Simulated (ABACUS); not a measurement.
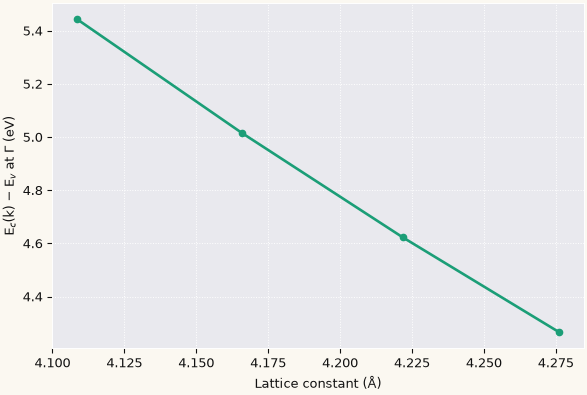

Lowest conduction level at Γ, counted from the valence-band top at Γ.

System: rocksalt MgO, space group Fm-3m, 2 atoms in the primitive cell. The cell is scaled uniformly. Level of theory: AM05, PseudoDojo NC SR 0.4 PBEsol stringent, no spin polarisation, no spin-orbit coupling, 9×9×9 k mesh, 1252 eV cutoff, Fermi-Dirac smearing of 0.05 eV; code ABACUS 3.10.1.

**How does this level move from a = 4.108 Å to a = 4.276 Å?**

Γ falls by 1.17 eV.

**What is the deformation potential dE/d ln V?**

A straight line against ln V has a slope of −9.8 eV at Γ.

The values:
```csv
cell,Γ (eV)
a = 4.108 Å,5.44
a = 4.166 Å,5.02
a = 4.222 Å,4.62
a = 4.276 Å,4.27
```

The potentials were made for another functional. LDA, GGA and most meta-GGA functionals understate gaps. The cell is a database's computed one, not the measured one.

Time and hardware: 4 timed runs behind this (AM05 equation of state; inputs of 2 atoms) needed 3.4 to 3.9 s of wall time each, on 4 MPI ranks of Intel Xeon Platinum 8488C (Sapphire Rapids). Launch command: `OMP_NUM_THREADS=1 mpirun -np 4 abacus > log`. The hosts were shared with other jobs.
